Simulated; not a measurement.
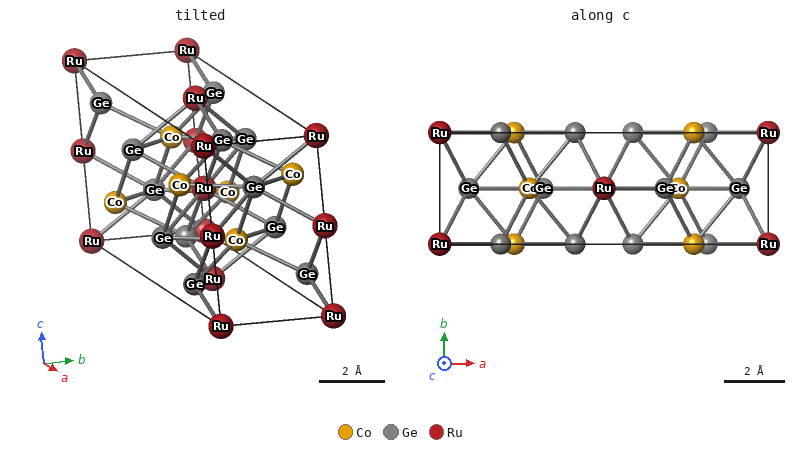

Ball-and-stick drawing of the structure, looking slightly off an axis and along the c axis. The lines enclose the conventional unit cell; boundary atoms appear with their images. Cell: a = 11.43 Å, b = 3.74 Å, c = 5.63 Å, α = 90.00°, β = 105.66°, γ = 90.00°.

Provenance: a structure type filled with these elements by a generator (whether the compound takes this form wasn't checked). Earlier steps of the study may have refined or changed the cell and positions. It went into a calculation with the program.

Question: Notes on the structure:

Answer: The solid is CoGe$_{2}$Ru. Space group: C2/m (No. 12). Lattice: base-centred monoclinic. With Z = 4, the cell contains 4 Co, 8 Ge, 4 Ru. Co bonds to six Ge at about 2.4 to 2.6 Å. Each Ru has six Ge in an octahedral arrangement at about 2.5 Å. Ge takes two kinds of site: 4i with three Co, two Ge and two Ru (about 2.5 to 2.6 Å to Co, 2.7 Å to Ge, 2.5 Å to Ru); 4i with four Ru and three Co (about 2.5 Å to Ru, 2.4 to 2.6 Å to Co). Not all metal-metal contacts are counted. The bonds build a three-dimensional framework.

Results below were computed with an electronic-structure code, DFT PBE, scalar-relativistic, plane waves, PAW; the settings were a cutoff energy of 420 eV, k-points about 0.18 Å⁻¹ apart, Gaussian smearing of 0.1 eV, no spin polarisation (a spin-restricted run, not always the ground state).

Question: What does the calculation say: metal or gapped?

Answer: A metal: bands cross the Fermi level.

Question: What charge does Bader's analysis assign to each element?

Answer: Co -0.09 e; Ge +0.18 to +0.21 e; Ru -0.33 to -0.27 e.

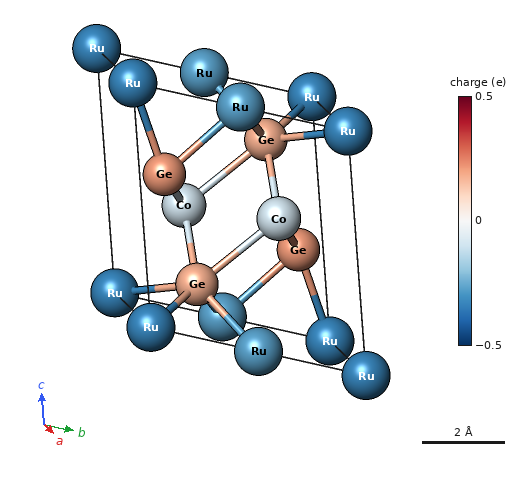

The atoms coloured by those charges. The run's cell of 8 atoms is drawn in a reduced setting, so axes and origin can differ from the first picture.

Question: Are forces and stress small enough to call this relaxed?

Answer: Yes. All forces vanish to within 0.01 eV/Å. The pressure is 0.0 GPa, close to zero.

The PBE single point behind this (8 atoms in its input) took 2 min of wall time on 4 threads of Intel Xeon at 2.7 GHz, with a peak memory of 2.5 GiB. Launch command: `dft run input.yaml --threads 4 --pin off --max-ram 8192MiB --backend cpu --events-out ev --progress --plain --runs-dir out`. The host was shared, so the time is rough. The program was a development build.
